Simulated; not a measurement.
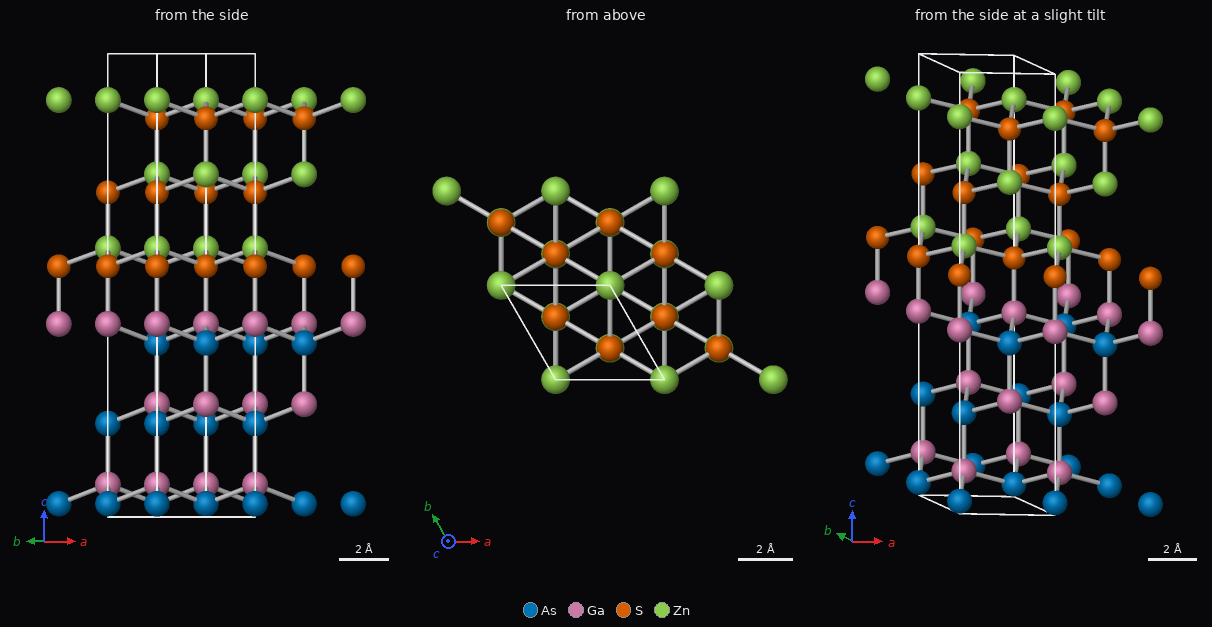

A ball-and-stick picture of a periodic stack of two materials, seen from the side, from above and from the side at a slight tilt; the box is the simulation cell in a reduced setting, and 2×2 cells are drawn in the plane (a layer on the cell's face shows at both ends).

Identify both sides of the interface and their planes.

Answer. GaAs (1 1 1) (F-43m, 6 atoms) and ZnS (1 1 1) (F-43m, 6 atoms).

Give the in-plane cell and the period of the stack.

Answer. The in-plane vectors are 4.06 and 4.06 Å long, those of GaAs, to which ZnS is strained; the stack repeats after 19.2 Å.

The atoms and the stacking vector were relaxed with DFT PBE, scalar-relativistic, plane waves, PAW, the in-plane cell held. The two parents, named as they started, are listed structures, not always the stable forms, and thin layers can change their stacking on relaxation.

Timing: the PBE cell relaxation behind this (12 atoms in its input) needed 7 min (wall time) on one thread of Intel Xeon Platinum 8488C (Sapphire Rapids), with a peak memory of 1.1 GiB. The host was shared, and the program was a development build.
